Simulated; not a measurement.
# Field-gradient calculation of C

System: C (P6₃/mmc, 4 atoms in the cell).
Method: DFT, PBE, PAW with the program's default frozen-core files, scalar-relativistic, no spin polarisation.

The structure derives from an entry of the Crystallography Open Database. It belongs to a series of runs on one base structure; here: zz strain of -3 %, PAW files. Figures and captions count atoms from 1; the log counts them from 0 in places.

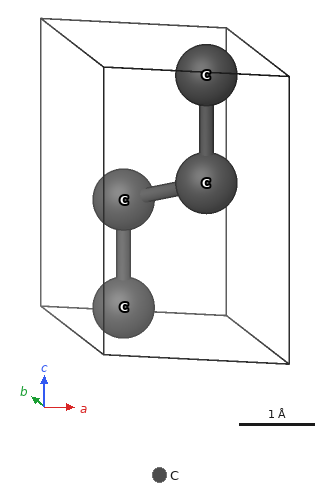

The input geometry (ball-and-stick view of the cell of the calculation, seen slightly off an axis). Near neighbours in the crystal (not all of them lie inside the picture): C has 4 C at 1.50 to 1.54 Å.

## Input
```yaml
crystal:
  lattice:
    - [2.5220988435, 0.0, 0.0]
    - [-1.2610494217, 2.1842016693, 0.0]
    - [0.0, 0.0, 3.995042]
  atoms:
    - { symbol: C, position: [0.3333333333, 0.6666666667, 0.0625] }
    - { symbol: C, position: [0.6666666667, 0.3333333333, 0.5625] }
    - { symbol: C, position: [0.3333333333, 0.6666666667, 0.4375] }
    - { symbol: C, position: [0.6666666667, 0.3333333333, 0.9375] }
kpoints:
  mp_grid: { grid: [16, 16, 9] }
scf:
  occupations: { method: fermi_dirac, width: 0.05 }
hamiltonian:
  xc: pbe
  pseudopotentials: { kind: paw }
output:
  forces: true
  stress: true
  eigenvalues: true
  efg: { contact_densities: true }
  write_density: true
  write_potential: true
  elf: true
  volumetric_format: npy
```

Machine: 1 thread of Arm Neoverse V2, 24 GiB of memory available, shared host.

Run as:
```bash
dft run input.yaml --threads 1 --pin off --max-ram 4096MiB --backend cpu --events-out ev --progress --plain --runs-dir out
```

## The program's output
```
Engine: dft, aarch64-unknown-linux-gnu
Pseudopotentials: kind: paw
Pseudopotential: C, paw, valence charge 4, recommended cutoff 420 eV (normal), C.paw
Functional definition: PBE
  parameter kappa = 0.804
  parameter beta = 0.06672455060314922
  exchange = pbe_x(kappa = kappa, mu = beta*pi^2/3)
  correlation = pbe_c(beta = beta)
Crystal: 4 atoms, lattice volume = 22.008 Å³
Basis set: ecut = 420 eV, 439 PW (Γ), exchange–correlation on 36×36×54 points (8 copies of the dense FFT grid, shifted against one another)
Bands: 12, of which v1, the nominal top of the filled ones, is band 8 counted from 1 (7 counted from 0)
Symmetry: 24 space group operations
Space group: P63/mmc (ITA 194), of the structure as read, at distance tolerance 2.8e-5 Å
k-points: 150 of 2304
Non-local potential: C, projectors of the file, l = 0: 2, l = 1: 2, l = 2: 1
PAW form: soft (Blöchl's): semilocal exchange-correlation on the pseudo side does not see the compensation charge
PAW one-centre angular grid: C, 110 points (default); XC on 64 Gauss nodes
Initial density: superposition of atomic densities (neutral atoms: chi_scale 0, normalization atom), corrected by the library's trained network
Initial wavefunctions: pseudopotential atomic-orbital guess
Functional: x = pbe(κ = 0.804, μ = 0.2195149727645171), c = pbe(β = 0.06672455060314922)
SCF iter   1: F=—  HF=-1002.929931 eV  |F-HF|=—  |Δ(HF+E_count)|=         —  Δρ=4.70e-3  dr2=2.44e-3  ethr=1.77e-3  ⟨swp⟩=5.8  Hψ=10587  notcnv=0
preconditioner: auto → none  [insulator: Δε(μ)=3.383 eV  Ē_g=17.244 eV  σ=0.050 eV  W_gap=1.00  n_scr=2 (ndim 8)  ℏωp=31.7 eV  f_vac=0.000  D(μ)=0.00/eV (n_scr^D=0)  ε∞_Penn≈4.4]
SCF iter   2: F=—  HF=-1002.929345 eV  |F-HF|=—  |Δ(HF+E_count)|=   5.86e-4  Δρ=2.03e-3  dr2=3.56e-4  ethr=1.53e-5  ⟨swp⟩=2.1  Hψ=3931  notcnv=0
SCF iter   3: F=—  HF=-1002.929420 eV  |F-HF|=—  |Δ(HF+E_count)|=   7.46e-5  Δρ=3.12e-4  dr2=5.12e-6  ethr=2.23e-6  ⟨swp⟩=2.6  Hψ=2997  notcnv=0
SCF iter   4: F=—  HF=-1002.929427 eV  |F-HF|=—  |Δ(HF+E_count)|=   7.60e-6  Δρ=2.06e-5  dr2=7.53e-8  ethr=3.20e-8  ⟨swp⟩=2.4  Hψ=3006  notcnv=0
iter 5 did not close the SCF: its close was put off for the readings that it lacked (scf_convergence_deferred on its scf_iter line)
SCF iter   5: F=-1002.929427 eV  HF=-1002.929427 eV  |F-HF|=6.63e-10  |Δ(HF+E_count)|=   1.76e-8  Δρ=5.14e-6  dr2=3.55e-9  ethr=4.70e-10  ⟨swp⟩=2.4  Hψ=3027  notcnv=0
SCF iter   6: F=-1002.929427 eV  HF=-1002.929427 eV  |F-HF|=9.09e-12  |Δ(HF+E_count)|=   1.05e-9  Δρ=4.33e-7  dr2=1.53e-11  ethr=2.22e-11  ⟨swp⟩=4.9  Hψ=9255  notcnv=0
SCF 1 converged in 6 iterations: F = -1002.929427 eV  dr2 = 1.53e-11
  greatest PAW one-centre occupation: 0.651 electrons in one spin orbital (limit 2), on the C atom at site 3 (counted from 0), in its partial waves of l = 0
SCF converged after 6 iterations
Free energy (F): -1002.929427 eV
Harris-Foulkes:  -1002.929427 eV  (|F-HF|=9.09e-12)
Internal energy: -1002.929427 eV  (E = F + TS)
E sigma→0 (E₀):  -1002.929427 eV
Fermi energy:    15.898856 eV
--- Per-component energies (eV) ---
  E_band       = 75.455549
  E_kinetic    = 373.767863
  E_local      = -243.464419  (includes V_loc(G=0)·N_el)
  E_nonlocal   = 107.601816
  E_hartree    = 54.093823
  E_xc         = -196.089987
  E_vxc        = -243.523853  (∫ρ·V_xc dr)
  E_paw        = -397.266380  (= ΣΔE_a)
  E_vpaw       = -27.113564  (= ΣTr[D̂ρ^β])
  E_aug_tail   = 0.000033  (compensation charges beyond the density's cutoff)
  E_ewald      = -701.572176
  E_smearing   = -0.000000  (= −TS)
  E_closure    = 0.000000  (closes the sum)
  Σ components = -1002.929427   (vs F -1002.929427, Δ=0.00e0)
--- Forces (eV/Å), atoms counted from 1 ---
  atom   1  C     -0.00000000    -0.00000000    -0.15015441
  atom   2  C      0.00000000     0.00000000    -0.15015441
  atom   3  C      0.00000000    -0.00000000     0.15015441
  atom   4  C     -0.00000000     0.00000000     0.15015441
  max |Σ_I F_I| component: 3.70e-17 eV/Å
--- Stress (GPa, compression-positive) ---
       -4.836191      -0.000000       0.000000
       -0.000000      -4.836191       0.000000
        0.000000       0.000000      66.811529
  P = ⅓ Tr σ = 19.0464 GPa (190.464 kbar)
--- PAW observables at the nuclei: V_zz in 10²¹ V/m², potentials from the cell's mean, atoms counted from 1 ---
  atom   1  C  V_zz =    -0.384566   η = 0.0000   by run symmetry: allowed
            electrostatic potential = -419.896046 V   contact ρ = 866.385444 e/Å³
  atom   2  C  V_zz =    -0.384566   η = 0.0000   by run symmetry: allowed
            electrostatic potential = -419.896046 V   contact ρ = 866.385444 e/Å³
  atom   3  C  V_zz =    -0.384566   η = 0.0000   by run symmetry: allowed
            electrostatic potential = -419.896046 V   contact ρ = 866.385444 e/Å³
  atom   4  C  V_zz =    -0.384566   η = 0.0000   by run symmetry: allowed
            electrostatic potential = -419.896046 V   contact ρ = 866.385444 e/Å³
--- Band table (eV; the first three rows and the last of 150) ---
  k-point 0: bands = ["-8.0504", "-1.5531", "0.0783", "10.4892", "10.4892", "13.6552", "14.2366", "14.2366", "18.6166", "18.6166", "20.9245", "21.3814"]
  k-point 1: bands = ["-7.9591", "-2.4310", "1.1037", "10.5660", "10.5660", "13.2132", "14.0383", "14.0383", "18.8218", "18.8218", "20.9935", "21.3836"]
  k-point 2: bands = ["-7.6854", "-3.6718", "2.7819", "10.7927", "10.7927", "12.0296", "13.5336", "13.5336", "19.3454", "19.3454", "21.1344", "21.3881"]
  k-point 149: bands = ["-0.3814", "0.0622", "1.3769", "1.8094", "4.2119", "4.9648", "9.8576", "10.0443", "22.6514", "22.7129", "23.2231", "25.0426"]
```

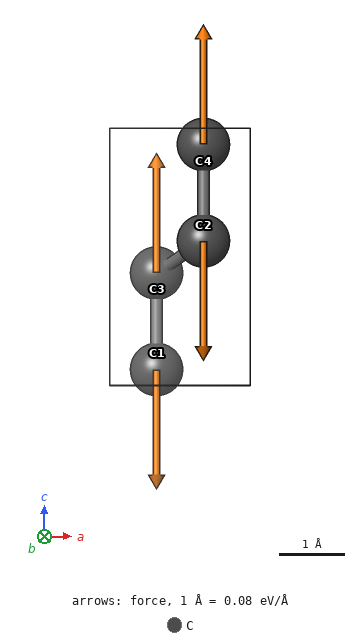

Forces on the atoms as orange arrows (ball-and-stick view of the cell of the calculation, along the b axis; atoms are numbered from 1 in the order of the input). The largest act on all 4 C atoms (0.15 eV/Å). The geometry is not a stationary point of this energy.

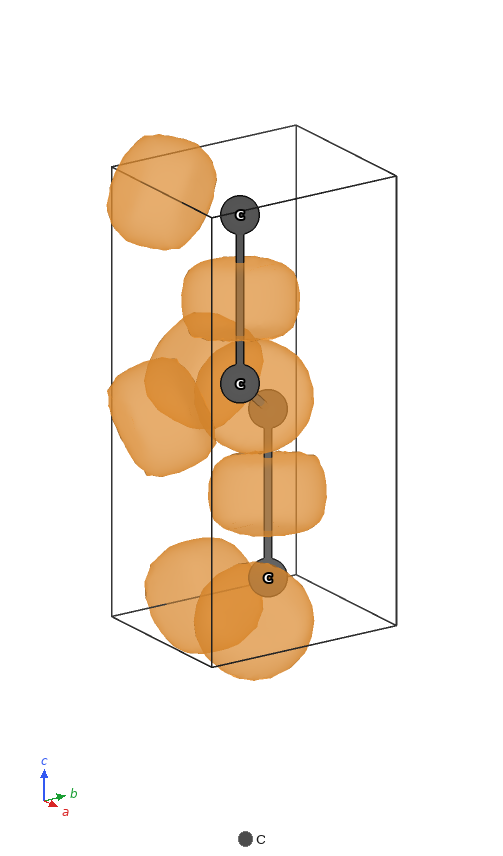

Isosurface of the electron localisation function at 0.7 (orange), seen slightly off an axis. Only the valence region is drawn (cores and ρ < 0.01 e/Å³ removed). Sticks mark near contacts. The outline is the cell set on symmetry axes. The ELF exceeds this value in eight regions between bonded C–C atoms (shared pairs), counted in one cell of 4 atoms.  Values along the shortest contacts: C–C (1.54 Å): the ELF peaks at about 0.95 between the atoms (a covalent bond). The fields are those of the smooth PAW valence density.

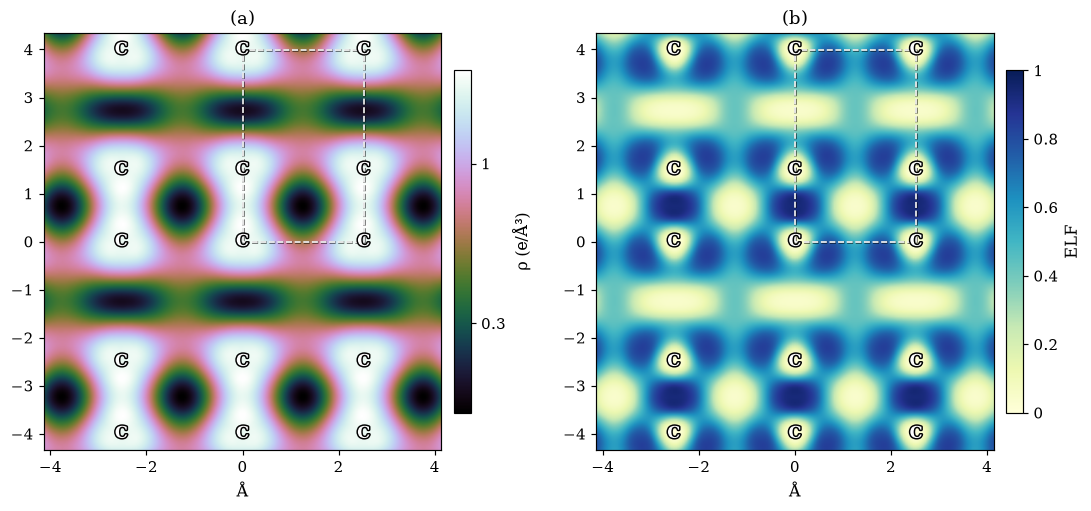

(a) valence pseudo-density; (b) electron localisation function on the (010) plane of the conventional cell. Atoms in the plane: C. Away from the nuclei the density in this plane falls to 0.15 e/Å³ at its lowest.

## Summary

| quantity | value |
| --- | --- |
| outcome | converged |
| space group (tolerance 0.01 Å) | P6₃/mmc (194) |
| electrons treated | 16 |
| free energy | −1002.9294 eV |
| Fermi energy | 15.899 eV |
| gap on the k-point mesh | 3.37 eV |
| pressure | 19.05 GPa |
| field gradient V_zz (10²¹ V/m²) | C −0.38, C −0.38, C −0.38, C −0.38 |
| largest force (length of the vector) | 0.150 eV/Å |
| wall time | 2.6 s |
| peak memory | 0.31 GiB |
